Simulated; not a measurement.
Input

```
crystal:
  lattice:
    - [-1.9170345395, 1.9170345395, 1.9170345395]
    - [1.9170345395, -1.9170345395, 1.9170345395]
    - [1.9170345395, 1.9170345395, -1.9170345395]
  atoms:
    - { symbol: Ce, position: [0.0, 0.0, 0.0], spin: 1.0 }
hamiltonian:
  xc: pbe
  pseudopotentials: { kind: paw }
magnetization:
  spin_polarized: true
kpoints:
  mp_grid: { grid: [10, 10, 10] }
scf:
  occupations: { method: fermi_dirac, width: 0.05 }
output:
  forces: true
  stress: true
  eigenvalues: true
  write_density: true
  write_potential: true
  elf: true
  volumetric_format: npy
```

Launched as:

```sh
dft run input.yaml --threads 2 --pin off --max-ram 5120MiB --backend cpu --events-out ev --progress --plain --runs-dir out
```

Below, planes, directions and counts refer to the conventional cell (a = 3.83 Å, b = 3.83 Å, c = 3.83 Å, α = 90.00°, β = 90.00°, γ = 90.00°).

Space group Im-3m; a structure from a database of computed crystals, not necessarily the ambient phase; the SCF solution may not be the lowest one; no Hubbard U on the f states and no spin–orbit coupling; spin-polarised.

Computed with Kohn-Sham DFT of a periodic cell, PBE, built-in PAW.

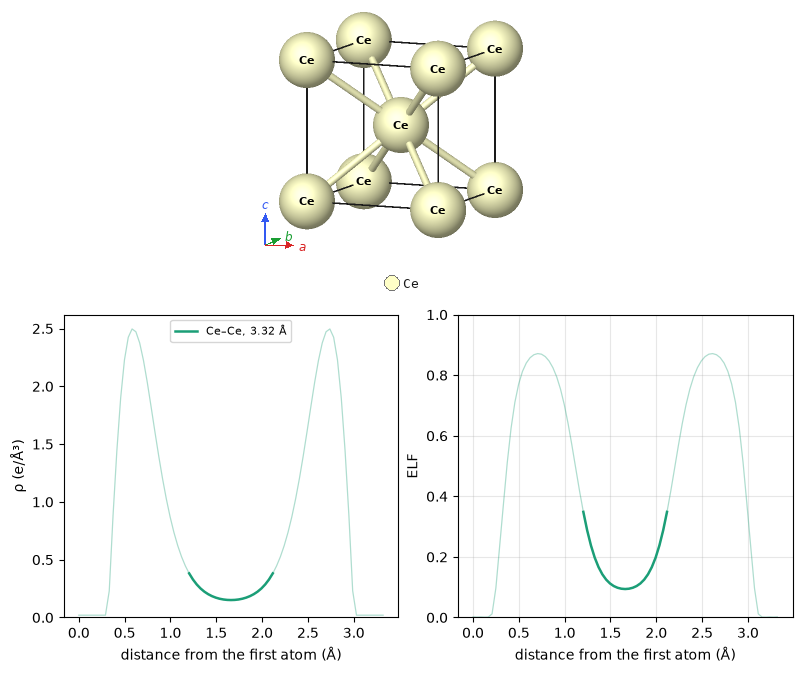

Ce. Valence electron density and electron localisation function along straight lines between neighbouring atoms. Thin, pale parts lie inside the atomic spheres. The structure is drawn too.

Core electrons are frozen (PAW), and the valence fields are smoothed inside the atomic spheres.

### What can be read from the curves?

Ce–Ce (3.32 Å): the density is about 0.15 e/Å³ at the midpoint; the ELF is about 0.10 at the midpoint: no shared electron pair shows on this line.
